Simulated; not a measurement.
# The cluster Ag₄O−: structure and electronic state

Aim: characterise the cluster Ag₄O− as a doublet: its structure, frontier levels and distribution of charge and spin.

Program: an electronic-structure code, Gaussian basis. Level of theory: UKS PBE0-D4/def2-TZVPD. These are calculated values, not measurements.

The runs, in order: a search for the lowest solution at PBE0-D4/def2-SVP; a single point at PBE0-D4/def2-TZVPD.

5 further runs of the same task are left out: 5 set aside as unsound or not needed. Runs told in other sessions of the task aren't counted.

**1. The structure**

The doublet was relaxed beforehand with PBE-D4/def2-SVPD. At that level it is the lowest of the isomers that a small search found.

5 atoms, charge -1, spin multiplicity 2.

Atoms are counted from 1 here; the program's logs count them from 0.

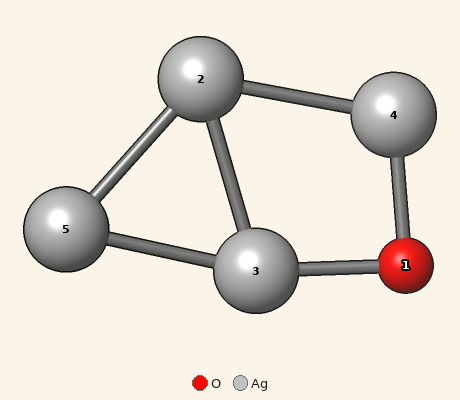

The geometry (oxygen red, silver light grey); atoms are numbered from 1 in the order of the file.

Ag takes a core potential in the def2 sets. No spin-orbit coupling is included. The ion is computed in the gas phase, without counter-ions or solvent.

Bonds by kind at the end (by distance):

```csv
bond,count,shortest (Å),longest (Å)
Ag–Ag,4,2.699,2.788
Ag–O,2,2.075,2.083
```

**2. Searching for the lowest solution, PBE0-D4/def2-SVP**

start.molden holds the orbitals of an earlier run on this state, given as this run's starting guess.

The input, in.yaml:

```yaml
crystal:
  periodic: [false, false, false]
  atoms:
    - {symbol: O, position_ang: [1.803912, 1.252126, 0.207726]}
    - {symbol: Ag, position_ang: [-1.780662, -0.050826, -0.176402]}
    - {symbol: Ag, position_ang: [0.903689, -0.612021, 0.073044]}
    - {symbol: Ag, position_ang: [-0.099828, 2.081283, 0.043235]}
    - {symbol: Ag, position_ang: [-0.827111, -2.670573, -0.147604]}
basis:
  gaussian: {orbitals: def2-SVP, initial_orbitals: start.molden}
total_charge: -1
magnetization: {spin_polarized: true, initial_magnetization: 1}
hamiltonian: {xc: pbe0, dispersion: d4}
output: {orbitals: {seedname: orbitals}}
```

On the command line:

```bash
$ dft run in.yaml --threads 4 --pin off --events-out ev --progress --plain --max-ram 4787MiB
```

Standard output:

```text
Functional definition: PBE0
  name "PBE0"
  cite "Adamo & Barone, J. Chem. Phys. 110, 6158 (1999) doi:10.1063/1.478522"
  cite "Perdew, Burke & Ernzerhof, Phys. Rev. Lett. 77, 3865 (1996) doi:10.1103/PhysRevLett.77.3865"
  parent pbe
  parameter a = 0.25
  parameter kappa = 0.804
  parameter beta = 0.06672455060314922
  exchange = (1 - a)*pbe_x(kappa = kappa, mu = beta*pi^2/3) + a*exact_x
  correlation = pbe_c(beta = beta)
1438 factors; integrals over basis functions are off by at most 3.7e-4 eV
mean field evaluation 1: about -18018.5326 eV, gradient 1.4e2 eV
mean field evaluation 2: about -18031.3295 eV, gradient 1.6e1 eV
mean field evaluation 4: about -18039.0591 eV, gradient 8.0e0 eV
mean field evaluation 8: about -18039.9774 eV, gradient 1.8e-1 eV
mean field evaluation 16: about -17809.4422 eV, gradient 1.3e2 eV
mean field evaluation 32: about -18039.9781 eV, gradient 2.8e-2 eV
mean field evaluation 64: about -18038.9658 eV, gradient 7.9e0 eV
mean field -18039.97810045 eV, -662.9569672553 hartree, gradient 1.3e-5 eV, S^2 0.794025; 7 other end points of the search recorded, 0 dependent functions left out
reference -18039.97813065 eV, -662.9569683651 hartree; 43, 42 occupied and 95, 96 virtual orbitals, 1438 factors
Total energy: -18040.22924138 eV, -662.9661965143 hartree
```

Wall time 18 s (4 threads of Arm Neoverse V2, shared host); peak memory 0.62 GiB.

Report: HOMO -0.70 eV, LUMO 1.23 eV (over both spins); ⟨S²⟩ 0.794 (pure: 0.75).

**3. Single point, PBE0-D4/def2-TZVPD**

in.yaml: that of step 2 with these lines changed.

```diff
@@ -9,3 +9,3 @@
 basis:
-  gaussian: {orbitals: def2-SVP, initial_orbitals: start.molden}
+  gaussian: {orbitals: def2-TZVPD, initial_orbitals: start.molden}
 total_charge: -1
@@ -13,2 +13,3 @@
 hamiltonian: {xc: pbe0, dispersion: d4}
+scf: {omitted_lower_state_checks: [starts]}
 output: {orbitals: {seedname: orbitals}}
```

Same command.

Standard output:

```text
Functional definition: PBE0
  name "PBE0"
  cite "Adamo & Barone, J. Chem. Phys. 110, 6158 (1999) doi:10.1063/1.478522"
  cite "Perdew, Burke & Ernzerhof, Phys. Rev. Lett. 77, 3865 (1996) doi:10.1103/PhysRevLett.77.3865"
  parent pbe
  parameter a = 0.25
  parameter kappa = 0.804
  parameter beta = 0.06672455060314922
  exchange = (1 - a)*pbe_x(kappa = kappa, mu = beta*pi^2/3) + a*exact_x
  correlation = pbe_c(beta = beta)
these checks for a lower state are left out or cut short: starts
1728 factors; their error is unknown
mean field evaluation 1: about -18045.0815 eV, gradient 6.6e1 eV
mean field evaluation 2: about -18046.3825 eV, gradient 1.9e0 eV
mean field evaluation 4: about -18046.5385 eV, gradient 1.4e-1 eV
mean field evaluation 8: about -18046.5387 eV, gradient 2.6e-5 eV
mean field -18046.53865059 eV, -663.1980630261 hartree, gradient 2.6e-5 eV, S^2 0.791598; 0 other end points of the search recorded, 0 dependent functions left out
reference -18046.53868130 eV, -663.1980641545 hartree; 43, 42 occupied and 157, 158 virtual orbitals, 1728 factors
Total energy: -18046.78979203 eV, -663.2072923037 hartree
Checks for a lower state left out: starts
```

Wall time 13 s (4 threads of Arm Neoverse V2, shared host); peak memory 0.96 GiB.

Report: HOMO -0.76 eV, LUMO 1.18 eV (over both spins); ⟨S²⟩ 0.792 (pure: 0.75).

Mulliken charges, from this run's orbitals:

```csv
atom,value (e)
O1,-0.95
Ag2,-0.12
Ag3,0.27
Ag4,0.15
Ag5,-0.35
```

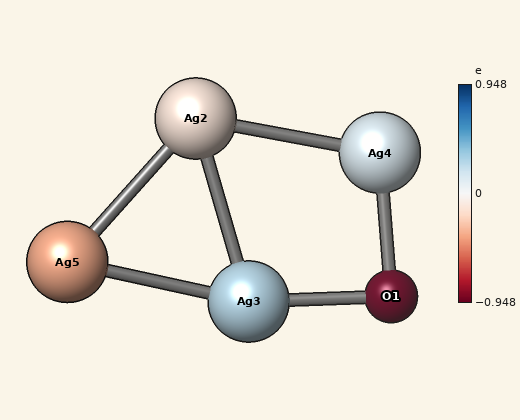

Mulliken charges, from this run's orbitals, as colours on the atoms.

Mulliken spin populations:

```csv
atom,value (e)
O1,0.43
Ag2,0.32
Ag3,0.05
Ag4,0.13
Ag5,0.08
```

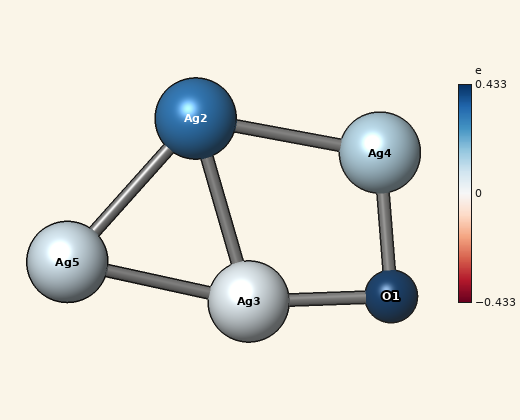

Mulliken spin populations, as colours on the atoms.

Largest Mayer bond orders: Ag2–Ag5 0.60; Ag2–Ag4 0.57; O1–Ag4 0.50; Ag3–Ag5 0.50; O1–Ag3 0.44; Ag2–Ag3 0.35; Ag3–Ag4 0.15.

**4. What came out**

```
                                          quantity                            value
                                       point group                               Cs
                                    commonest bond  Ag–Ag, 4 of mean length 2.741 Å
HOMO, LUMO at PBE0-D4/def2-TZVPD (over both spins)                   -0.76, 1.18 eV
                                              ⟨S²⟩                            0.792
```

What this shows: No usable vibrations, so a minimum isn't proven. Whether this spin is the lowest isn't tested here.
